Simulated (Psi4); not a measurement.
**HBS (hydrogen boron sulfide), step by step**

We compute a structure relaxation (PBE/6-31G), then vibrational wavenumbers, then a single-point energy (CCSD(T)/def2-TZVP) of HBS (hydrogen boron sulfide). 

Program for the calculation: Psi4 1.11.

**Measured values to compare with.**

From NIST CCCBDB, for the gas: dipole moment 1.3 D.

How close the calculation comes is told below.

### 1 The molecule

HBS: 3 atoms, total charge 0, spin state singlet. As SMILES, `B=S`. Geometry: relaxed at GFN2-xTB. The run starts from this shape.

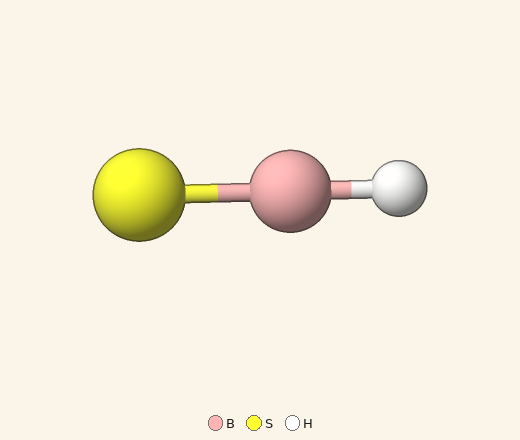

Viewed from a chosen angle; boron pink, sulfur yellow, hydrogen white.

### 2 A geometry optimisation at PBE/6-31G (density fitting) (run 1)

File job.in:

```
memory 1600 mb

molecule system {
  0 1
  B     -0.041030    -0.016100     0.142540
  S      0.395320     0.146510    -1.379660
  H     -0.354300    -0.130410     1.237110
  symmetry c1
}

set {
  geom_maxiter 60
}

opt("pbe/6-31G")
```

Command:

```console
$ psi4 job.in job.out -n 1
```

job.out:

```text
Psi4 1.11 release

gradient() will perform analytic gradient computation.

   => Loading Basis Set <=

    Name: 6-31G
    Role: ORBITAL
    Keyword: BASIS

         ---------------------------------------------------------
                                   SCF
                              RKS Reference
                        1 Threads,   1525 MiB Core
         ---------------------------------------------------------

  ==> Geometry <==

    Molecular point group: c1
    Full point group: Cs

    Geometry (in Angstrom), charge = 0, multiplicity = 1:

       Center              X                  Y                   Z               Mass
    ------------   -----------------  -----------------  -----------------  -----------------
         B           -1.124634950058    -0.117494310280     0.000000000000    11.009305360000
         S            0.458591394148     0.047825130837    -0.000000000000    31.972071174400
         H           -2.262959379861    -0.233708966907     0.000000000000     1.007825032230

  Running in c1 symmetry.

  Rotational constants: A = 3101957.83570  B =      0.64614  C =      0.64614 [cm^-1]
  Rotational constants: A = 92994356417.63974  B =  19370.79458  C =  19370.79055 [MHz]
  Nuclear repulsion =   32.001458659151062

  Charge       = 0
  Multiplicity = 1
  Electrons    = 22
  Nalpha       = 11
  Nbeta        = 11

  ==> Algorithm <==

  SCF Algorithm Type is DF.
  DIIS enabled.
  MOM disabled.
  Fractional occupation disabled.
  Guess Type is SAD.
  Energy threshold   = 1.00e-08
  Density threshold  = 1.00e-08
  Integral threshold = 1.00e-12

  ==> Primary Basis <==

  Basis Set: 6-31G
    Blend: 6-31G
    Number of shells: 14
    Number of basis functions: 24
    Number of Cartesian functions: 24
    Spherical Harmonics?: false
    Max angular momentum: 1

  ==> DFT Potential <==

   => LibXC <=

    Version 7.1.2

   => Composite Functional: PBE <=

    PBE GGA Exchange-Correlation Functional

    Deriv               =              1
    GGA                 =           TRUE
    Meta                =          FALSE

    Exchange Hybrid     =          FALSE
    MP2 Hybrid          =          FALSE

   => Exchange Functionals <=

    1.0000     XC_GGA_X_PBE

   => Correlation Functionals <=

    1.0000     XC_GGA_C_PBE

   => LibXC Density Thresholds  <==

    XC_GGA_C_PBE:  1.00E-12
    XC_GGA_X_PBE:  1.00E-15

   => Molecular Quadrature <=

    Radial Scheme          =       TREUTLER
    Pruning Scheme         =           NONE
    Nuclear Scheme         =       TREUTLER

    Blocking Scheme        =         OCTREE
    BS radius alpha        =              1
    Pruning alpha          =              1
    Radial Points          =             75
    Spherical Points       =            302
    Total Points           =          63569
    Total Blocks           =            547
    Max Points             =            256
    Max Functions          =             24
    Weights Tolerance      =       1.00E-15

   => Loading Basis Set <=

    Name: (6-31G AUX)
    Role: JKFIT
    Keyword: DF_BASIS_SCF

  ==> Integral Setup <==

  DFHelper Memory: AOs need 0.002 GiB; user supplied 1.078 GiB.
  SCF_SUBTYPE=INCORE selected. In-core MEM_DF algorithm will be used.
  Using in-core AOs.

  ==> MemDFJK: Density-Fitted J/K Matrices <==

    J tasked:                   Yes
    K tasked:                    No
    wK tasked:                   No
    Memory [MiB]:              1104
    Algorithm:                 Core
    Schwarz Cutoff:           1E-12
    Mask sparsity (%):       0.0000
    Fitting Condition:        1E-10

   => Auxiliary Basis Set <=

  Basis Set: (6-31G AUX)
    Blend: CC-PVDZ-JKFIT
    Number of shells: 69
    Number of basis functions: 236
    Number of Cartesian functions: 236
    Spherical Harmonics?: false
    Max angular momentum: 3

  Cached 100.0% of DFT collocation blocks in 0.039 [GiB].

  Minimum eigenvalue in the overlap matrix is 5.1344210325E-03.
  Reciprocal condition number of the overlap matrix is 1.4320394444E-03.
    Using symmetric orthogonalization.

  ==> Pre-Iterations <==

  SCF Guess: Superposition of Atomic Densities via on-the-fly atomic UHF (no occupation information).

   -------------------------
    Irrep   Nso     Nmo
   -------------------------
     A         24      24
   -------------------------
    Total      24      24
   -------------------------

  ==> Iterations <==

                           Total Energy        Delta E     RMS |[F,P]|

   @DF-RKS iter SAD:  -423.13018748198726   -4.23130e+02   0.00000e+00
   @DF-RKS iter   1:  -423.33934451390832   -2.09157e-01   9.76404e-03 DIIS/ADIIS
   @DF-RKS iter   2:  -423.36145848672936   -2.21140e-02   7.61208e-03 DIIS/ADIIS
   @DF-RKS iter   3:  -423.38265860058880   -2.12001e-02   3.07958e-03 DIIS/ADIIS
   @DF-RKS iter   4:  -423.38630984612070   -3.65125e-03   1.02853e-03 DIIS/ADIIS
   @DF-RKS iter   5:  -423.38673776961940   -4.27923e-04   8.04435e-05 DIIS
   @DF-RKS iter   6:  -423.38674077970342   -3.01008e-06   2.07441e-06 DIIS
   @DF-RKS iter   7:  -423.38674078183897   -2.13555e-09   2.98869e-07 DIIS
   @DF-RKS iter   8:  -423.38674078187807   -3.91083e-11   3.78167e-08 DIIS
   @DF-RKS iter   9:  -423.38674078187864   -5.68434e-13   1.66640e-09 DIIS
  Energy and wave function converged.

  ==> Post-Iterations <==

   Electrons on quadrature grid:
      Ntotal   =   21.9999995204 ; deviation = -4.796e-07

    Orbital Energies [Eh]
    ---------------------

    Doubly Occupied:

[... 19 lines left out ...]
  @DF-RKS Final Energy:  -423.38674078187864
[... 4 lines left out ...]
    One-Electron Energy =                -646.7295902437725772
[... 1 line left out ...]
    DFT Exchange-Correlation Energy =     -29.8783581126000541
[... 1 line left out ...]
    VV10 Nonlocal Energy =                  0.0000000000000000
[... 15 lines left out ...]
 Dipole X            :          0.4383499           -1.0368395           -0.5984896
[... 1 line left out ...]
 Dipole Z            :         -0.0000000            0.0000000           -0.0000000
[... 113 lines left out ...]
	                                 ==> Convergence Check <==
[... 6 lines left out ...]
	   Step    Total Energy     Delta E     Max Force     RMS Force      Max Disp      RMS Disp   ~
[... 76 lines left out ...]
    Weights Tolerance      =       1.00E-15
[... 52 lines left out ...]
   @DF-RKS iter   0:  -421.57146833293325   -4.21571e+02   5.32375e-02
[... 1 line left out ...]
   @DF-RKS iter   2:  -422.85283558521508    1.33116e-01   2.84022e-02 DIIS/ADIIS
[... 1 line left out ...]
   @DF-RKS iter   4:  -423.38570558062975   -1.88756e-01   2.93541e-03 DIIS/ADIIS
[... 1 line left out ...]
   @DF-RKS iter   6:  -423.38985497062316   -5.95620e-04   1.07225e-04 DIIS/ADIIS
[... 1 line left out ...]
   @DF-RKS iter   8:  -423.38985953362589   -5.07658e-07   7.97085e-07 DIIS
[... 1 line left out ...]
   @DF-RKS iter  10:  -423.38985953410958   -1.17609e-10   1.07176e-08 DIIS
[... 1 line left out ...]
  Energy and wave function converged.
[... 12 lines left out ...]
  @DF-RKS Final Energy:  -423.38985953410941
[... 4 lines left out ...]
    One-Electron Energy =                -644.8496943796944834
[... 1 line left out ...]
    DFT Exchange-Correlation Energy =     -29.8422176907765042
[... 1 line left out ...]
    VV10 Nonlocal Energy =                  0.0000000000000000
[... 15 lines left out ...]
 Dipole X            :          0.0426397           -0.1097433           -0.0671036
[... 1 line left out ...]
 Dipole Z            :          0.0000000           -0.0000000            0.0000000
[... 82 lines left out ...]
	                                 ==> Convergence Check <==
[... 6 lines left out ...]
	   Step    Total Energy     Delta E     Max Force     RMS Force      Max Disp      RMS Disp
[... 65 lines left out ...]
    Weights Tolerance      =       1.00E-15
[... 21 lines left out ...]
   @DF-RKS iter   0:  -423.38657940079821   -4.23387e+02   6.11008e-04
[... 1 line left out ...]
   @DF-RKS iter   2:  -423.38988044804336    5.37063e-06   1.42608e-04 DIIS/ADIIS
[... 1 line left out ...]
   @DF-RKS iter   4:  -423.38988894670638   -1.98900e-06   2.43810e-06 DIIS
[... 1 line left out ...]
   @DF-RKS iter   6:  -423.38988894927678   -1.25965e-10   3.82450e-08 DIIS
[... 1 line left out ...]
  Energy and wave function converged.
[... 12 lines left out ...]
  @DF-RKS Final Energy:  -423.38988894927718
[... 4 lines left out ...]
    One-Electron Energy =                -644.6624521637108955
[... 1 line left out ...]
    DFT Exchange-Correlation Energy =     -29.8391600642734858
[... 1 line left out ...]
    VV10 Nonlocal Energy =                  0.0000000000000000
[... 15 lines left out ...]
 Dipole X            :          0.0426917           -0.1102443           -0.0675526
[... 1 line left out ...]
 Dipole Z            :         -0.0000000            0.0000000           -0.0000000
[... 82 lines left out ...]
	                                 ==> Convergence Check <==
[... 6 lines left out ...]
	   Step    Total Energy     Delta E     Max Force     RMS Force      Max Disp      RMS Disp
[... 68 lines left out ...]
                           Total Energy        Delta E     RMS |[F,P]|
[... 2 lines left out ...]
   @DF-RKS iter   1:  -423.38988935728349   -4.06578e-04   9.82109e-06 DIIS
[... 1 line left out ...]
   @DF-RKS iter   3:  -423.38988937594070   -1.08553e-07   8.29555e-06 DIIS
[... 1 line left out ...]
   @DF-RKS iter   5:  -423.38988940597517   -3.69482e-11   5.93926e-08 DIIS
[... 1 line left out ...]
  Energy and wave function converged.
[... 1 line left out ...]
  ==> Post-Iterations <==

   Electrons on quadrature grid:
      Ntotal   =   21.9999993726 ; deviation = -6.274e-07

    Orbital Energies [Eh]
    ---------------------

    Doubly Occupied:

       1A    -88.055245     2A     -7.686258     3A     -6.578537
       4A     -5.705734     5A     -5.703057     6A     -5.703057
       7A     -0.679818     8A     -0.435107     9A     -0.339942
      10A     -0.271958    11A     -0.271958

    Virtual:

      12A     -0.075977    13A     -0.075977    14A      0.047657
      15A      0.175264    16A      0.283918    17A      0.334213
      18A      0.334213    19A      0.361714    20A      0.413381
      21A      0.413381    22A      0.502400    23A      0.741127
      24A      0.924293

    Final Occupation by Irrep:
              A
    DOCC [    11 ]
    NA   [    11 ]
    NB   [    11 ]

  @DF-RKS Final Energy:  -423.38988940597693

   => Energetics <=

    Nuclear Repulsion Energy =             30.9403121213576782
    One-Electron Energy =                -644.6394287110562118
    Two-Electron Energy =                 220.1480135721413944
    DFT Exchange-Correlation Energy =     -29.8387863884197806
    Empirical Dispersion Energy =           0.0000000000000000
    VV10 Nonlocal Energy =                  0.0000000000000000
    Total Energy =                       -423.3898894059769304

Computation Completed

Properties will be evaluated at   0.000000,   0.000000,   0.000000 [a0]

Properties computed using the SCF density matrix

 Multipole Moments:

 ------------------------------------------------------------------------------------
     Multipole            Electronic (a.u.)      Nuclear  (a.u.)        Total (a.u.)
 ------------------------------------------------------------------------------------

 L = 1.  Multiply by 2.5417464519 to convert [e a0] to [Debye]
 Dipole X            :          0.0429272           -0.1104804           -0.0675532
 Dipole Y            :         -0.4191340            1.0707203            0.6515864
 Dipole Z            :          0.0000000           -0.0000000            0.0000000
 Magnitude           :                                                    0.6550788

 ------------------------------------------------------------------------------------

	total time  =          2 seconds =       0.03 minutes

         ------------------------------------------------------------
                                   SCF GRAD
         ------------------------------------------------------------

  ==> Geometry <==

    Molecular point group: c1
    Full point group: C1

    Geometry (in Angstrom), charge = 0, multiplicity = 1:

       Center              X                  Y                   Z               Mass
    ------------   -----------------  -----------------  -----------------  -----------------
         B           -0.120681141383     1.163546466403     0.000000000000    11.009305360000
         S            0.049183803020    -0.474391235552    -0.000000000000    31.972071174400
         H           -0.241998865181     2.339128244495    -0.000000000000     1.007825032230

  Nuclear repulsion =   30.940312121357678

   => Molecular Quadrature <=

    Radial Scheme          =       TREUTLER
    Pruning Scheme         =           NONE
    Nuclear Scheme         =       TREUTLER

    Blocking Scheme        =         OCTREE
    BS radius alpha        =              1
    Pruning alpha          =              1
    Radial Points          =             75
    Spherical Points       =            302
    Total Points           =          63615
    Total Blocks           =            548
    Max Points             =            255
    Max Functions          =             24
    Weights Tolerance      =       1.00E-15

  -Total Gradient:
     Atom            X                  Y                   Z
    ------   -----------------  -----------------  -----------------
       1       -0.000016846508    -0.000064499332    -0.000000000000
       2        0.000001944522     0.000075977285     0.000000000000
       3        0.000014425800    -0.000006964871     0.000000000000

	total time  =          0 seconds =       0.00 minutes

    			-----------------------------------------

    			 OPTKING 3.0: for geometry optimizations

    			        with contributions from

    			-----------------------------------------

	                            ===> Fragment 1 <==

	 Z (Atomic Numbers)          Masses                          Geom
	       5.000000            11.009305         -0.22805431  2.19878416  0.00000000
	      16.000000            31.972071          0.09294392 -0.89646951 -0.00000000
	       1.000000             1.007825         -0.45731158  4.42031175 -0.00000000

	 - Coordinate -           - BOHR/RAD -       - ANG/DEG -
	 R(1,2)           =         3.111854           1.646722
	 R(1,3)           =         2.233326           1.181825
	 L(2,1,3)         =         3.141089         179.971170
	 l(2,1,3)         =         3.141593         180.000000

	        --- Internal Coordinate Step in ANG or DEG, aJ/ANG or AJ/DEG ---
	-------------------------------------------------------------------------------
	           Coordinate      Previous         Force          Change          New
	           ----------      --------        ------          ------        ------
	               R(1,2)       1.64672        0.00061        0.00008       1.64681
	               R(1,3)       1.18183        0.00008        0.00002       1.18184
	             L(2,1,3)     179.97117        0.00000        0.01126     179.98243
	             l(2,1,3)     180.00000        0.00000        0.00000     180.00000
	-------------------------------------------------------------------------------

	                                 ==> Convergence Check <==

	Measures of convergence in internal coordinates in au.

	Criteria marked as inactive (o), active & met (*), and active & unmet ( ).

	----------------------------------------------------------------------------------------------
	   Step    Total Energy     Delta E     Max Force     RMS Force      Max Disp      RMS Disp
	----------------------------------------------------------------------------------------------
	  Convergence Criteria     1.00e-06 *    3.00e-04 *             o    1.20e-03 *             o
	----------------------------------------------------------------------------------------------
	     4    -423.38988941   -4.57e-07 *    7.39e-05 *    4.02e-05 o    1.97e-04 *    1.27e-04 o  ~
	----------------------------------------------------------------------------------------------

Next Geometry in Ang
	Fragment 1 (Ang)

	    B  -0.1205944825   1.1635772536   0.0000000000
	    S   0.0491529743  -0.4744560489  -0.0000000000
	    H  -0.2420546954   2.3391622707  -0.0000000000

    Final optimized geometry and variables:
    Molecular point group: c1
    Full point group: C1

    Geometry (in Angstrom), charge = 0, multiplicity = 1:

    B           -0.120681141383     1.163546466403     0.000000000000
    S            0.049183803020    -0.474391235552    -0.000000000000
    H           -0.241998865181     2.339128244495    -0.000000000000

    Psi4 run time: 0:00:10.69

[set-up sections that repeat, and orbital energies of the middle runs, are left out above]
```

On the terminal:

```text
Optimizer: Optimization complete!
```

It took 13 s on 1 thread of Intel Xeon Platinum 8259CL at 2.50GHz (Skylake/Cascade Lake), shared host; peak memory 0.25 GiB.

The path in brief:

```csv
step,energy from the first frame kept (eV),largest force (eV/Å)
0,0.0000,2.5316
1,-0.0849,0.2558
2,-0.0857,0.0312
3,-0.0857,0.0039
```

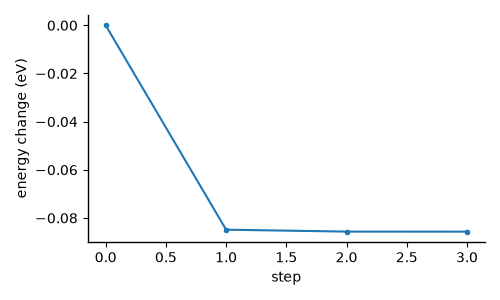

Energy along the run.

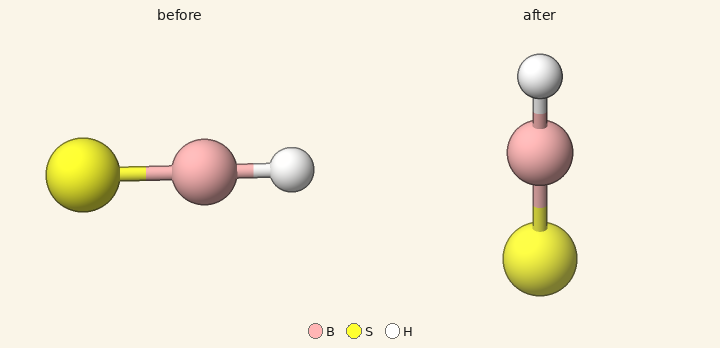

Before and after, at one scale.

After the run. Bond lengths: B1–S2 1.647 Å, B1–H3 1.182 Å. Angles: S2–B1–H3 180.0°.

[end of part 1 of 2]
